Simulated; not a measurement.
**A series of single points on MoSi$_{2}$**

System: MoSi$_{2}$ (3 atoms in the cell).
Method: DFT PBEsol, scalar-relativistic, plane waves, PAW, PAW set soft_1, no spin polarisation.

The 5 runs differ only in the geometry, by an even scaling of the cell at fixed fractional positions. The structure derives from an entry of the Crystallography Open Database.

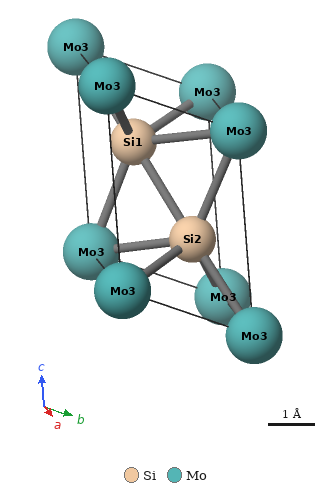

Figure 1. The structure of run 3 (ball-and-stick view of the reduced cell, seen slightly off an axis; atoms are numbered from 1 in the order of the input). An atom can appear more than once, as a periodic image.

## Input of run 3
```yaml
crystal:
  lattice:
    - [-1.5818831369, 1.5818831369, 3.8784485199]
    - [1.5818831369, -1.5818831369, 3.8784485199]
    - [1.5818831369, 1.5818831369, -3.8784485199]
  atoms:
    - { symbol: Si, position: [0.3350567058, 0.3254022758, -0.00965443] }
    - { symbol: Si, position: [0.6649432942, 0.6552888642, -0.00965443] }
    - { symbol: Mo, position: [0.0, 0.0056517909, 0.0056517909] }
basis:
  ecutwfc: 420
kpoints:
  mp_grid: { grid: [18, 18, 18] }
hamiltonian:
  xc: pbesol
  pseudopotentials: { kind: paw, paw: { folder: soft_1 } }
scf:
  occupations: { method: gaussian, width: 0.15 }
output:
  forces: true
  stress: true
  eigenvalues: true
```

Command:
```bash
dft run input.yaml --threads 2 --pin off --max-ram 4096MiB --backend cpu --events-out ev --progress --plain --runs-dir out
```

Run 4 differs from it as follows:
```diff
-    - [-1.5818831369, 1.5818831369, 3.8784485199]
-    - [1.5818831369, -1.5818831369, 3.8784485199]
-    - [1.5818831369, 1.5818831369, -3.8784485199]
+    - [-1.5951226549, 1.5951226549, 3.9109090651]
+    - [1.5951226549, -1.5951226549, 3.9109090651]
+    - [1.5951226549, 1.5951226549, -3.9109090651]
```

## Results, with one run withheld

| run | volume per atom (Å³) | free energy per atom, from the lowest run given (meV) | pressure (GPa) |
| --- | --- | --- | --- |
| 1 | 12.298 | 52.34 | 20.13 |
| 2 | 12.614 | 20.01 | 12.74 |
| 3 | 12.940 | 1.04 | 6.06 |
| 4 | 13.268 | ? | ? |
| 5 | 13.601 | 0.00 | −5.06 |

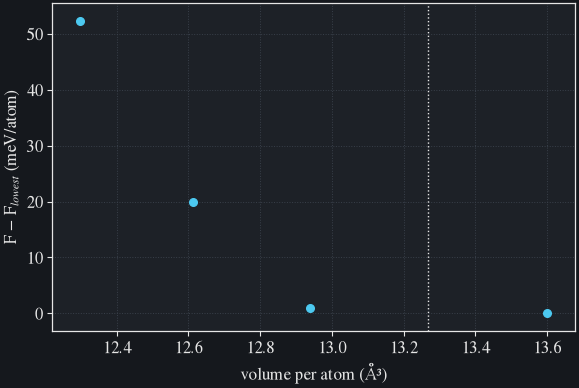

Figure 2. Free energy per atom of the runs given; the dotted line marks run 4.

Estimate the energy of run 4 from the others.

A quadratic polynomial in V^(−2/3) (the Birch–Murnaghan form), fitted to the 4 runs given, misses them by at most 0.05 meV per atom. With x = V^(−2/3) − 0.18229 Å⁻², it reads F = 4.9876 + 5205.2 x + 6.5885e+05 x² (meV per atom). At run 4 it gives −5.29 meV per atom, and the run itself gives −5.20. The slope of the fit gives a pressure −dF/dV of 0.17 GPa there, and the run prints 0.17 GPa. The fit has its minimum at 13.278 Å³ per atom, where V d²F/dV² gives 225 GPa. Cell shape and fractional positions are held, so this is the stiffness under even scaling; the relaxed bulk modulus wasn't computed.

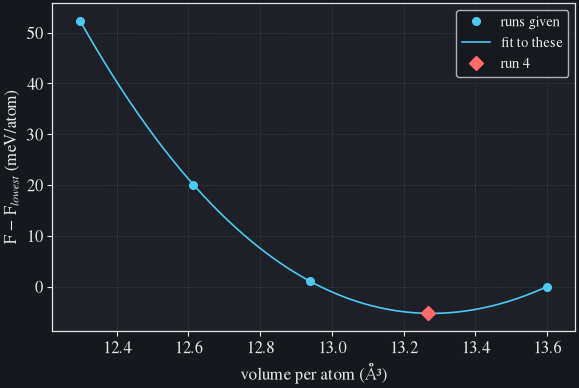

Figure 3. The fit and the withheld run.

## Output, shortened to warnings, some set-up lines, iterations and results (run 4)
```
Warning: [file] the record states the generating functional pbe (its physics header spells it `PBE`), which answers neither for hamiltonian.xc's functional nor for the pbesol family's — results may be inconsistent (PPs are generated against a specific XC)
Warning: [file] the record states the generating functional pbe (its physics header spells it `PBE`), which answers neither for hamiltonian.xc's functional nor for the pbesol family's — results may be inconsistent (PPs are generated against a specific XC)
Basis set: ecut = 420 eV, 769 PW (Γ), FFT grids on a1+a3, a2+a3, a3, exchange–correlation on 48×48×64 points (8 copies of the dense FFT grid, shifted against one another)
Symmetry: 4 space group operations
k-points: 865 of 5832 (time reversal used)
Initial density: superposition of atomic densities (chi_scale 0.1, normalization cell, long waves kept (reshape's long-wave potential 0.00 eV rms))
[...]
SCF iter   1: F=—  HF=-6143.556205 eV  |F-HF|=—  |Δ(HF+E_count)|=         —  Δρ=9.35e-2  dr2=5.19e0  ethr=3.10e-3  ⟨swp⟩=5.4  Hψ=75357  notcnv=0
SCF iter   2: F=—  HF=-6142.364974 eV  |F-HF|=—  |Δ(HF+E_count)|=    1.19e0  Δρ=3.16e-2  dr2=2.95e-1  ethr=3.10e-3  ⟨swp⟩=2.4  Hψ=32456  notcnv=0  defer=6
SCF iter   3: F=—  HF=-6142.305600 eV  |F-HF|=—  |Δ(HF+E_count)|=   5.94e-2  Δρ=1.48e-2  dr2=6.54e-2  ethr=1.34e-3  ⟨swp⟩=2.2  Hψ=19182  notcnv=0  defer=6
SCF iter   4: F=—  HF=-6142.290293 eV  |F-HF|=—  |Δ(HF+E_count)|=   1.53e-2  Δρ=2.58e-3  dr2=2.87e-3  ethr=2.97e-4  ⟨swp⟩=2.5  Hψ=19979  notcnv=0  defer=6
SCF iter   5: F=—  HF=-6142.289485 eV  |F-HF|=—  |Δ(HF+E_count)|=   8.08e-4  Δρ=3.31e-4  dr2=7.73e-5  ethr=1.30e-5  ⟨swp⟩=2.8  Hψ=21150  notcnv=0  defer=6
SCF iter   6: F=—  HF=-6142.289466 eV  |F-HF|=—  |Δ(HF+E_count)|=   1.90e-5  Δρ=3.13e-5  dr2=5.41e-7  ethr=3.51e-7  ⟨swp⟩=2.3  Hψ=16981  notcnv=0  defer=6
SCF iter   7: F=-6142.289466 eV  HF=-6142.289466 eV  |F-HF|=4.76e-9  |Δ(HF+E_count)|=   1.44e-7  Δρ=4.85e-6  dr2=9.46e-9  ethr=4.55e-10  ⟨swp⟩=6.0  Hψ=62580  notcnv=0
SCF 1 converged in 7 iterations: F = -6142.289466 eV  dr2 = 9.46e-9
SCF converged after 7 iterations
Free energy (F): -6142.289466 eV
Harris-Foulkes:  -6142.289466 eV  (|F-HF|=4.76e-9)
Internal energy: -6142.286771 eV  (E = F + TS)
E sigma→0 (E₀):  -6142.288118 eV
Entropy (-TS):   -0.002695 eV (-0.898 meV/atom)
Fermi energy:    16.057674 eV
--- Per-component energies (eV) ---
  E_band       = -44.533682
  E_kinetic    = 513.122842
  E_local      = -1125.090988  (includes V_loc(G=0)·N_el)
  E_nonlocal   = 194.794506
  E_hartree    = 429.153185
  E_xc         = -291.957808
  E_vxc        = -321.354358  (∫ρ·V_xc dr)
  E_paw        = -4149.997576  (= ΣΔE_a)
  E_vpaw       = -164.310607  (= ΣTr[D̂ρ^β])
  E_aug_tail   = 0.000118  (compensation charges beyond the density's cutoff)
  E_ewald      = -1712.583473
  E_core_change = 0.272421  (= ΣΔE_core)
  E_smearing   = -0.002695  (= −TS)
  E_closure    = 0.000000  (closes the sum)
  Σ components = -6142.289466   (vs F -6142.289466, Δ=0.00e0)
--- Forces (eV/Å), atoms counted from 1 ---
  atom   1  Si     0.24572419     0.00000000    -0.01223488
  atom   2  Si     0.24572419     0.00000000     0.01223488
  atom   3  Mo    -0.49144929     0.00000000     0.00000000
  max |Σ_I F_I| component: 9.04e-7 eV/Å
--- Stress (GPa, compression-positive) ---
        0.145286       0.000000       0.000000
        0.000000       0.273738       0.000000
        0.000000       0.000000       0.102149
  P = ⅓ Tr σ = 0.1737 GPa (1.737 kbar)
```

The program warns: the PAW datasets were made with another functional.

Cost: 5 timed runs behind this (PBEsol single point; inputs of 3 atoms) needed 24 to 26 s of wall time each (median 25 s), on 2 threads of Arm Neoverse V1. The hosts were shared with other jobs. The program was a development build.
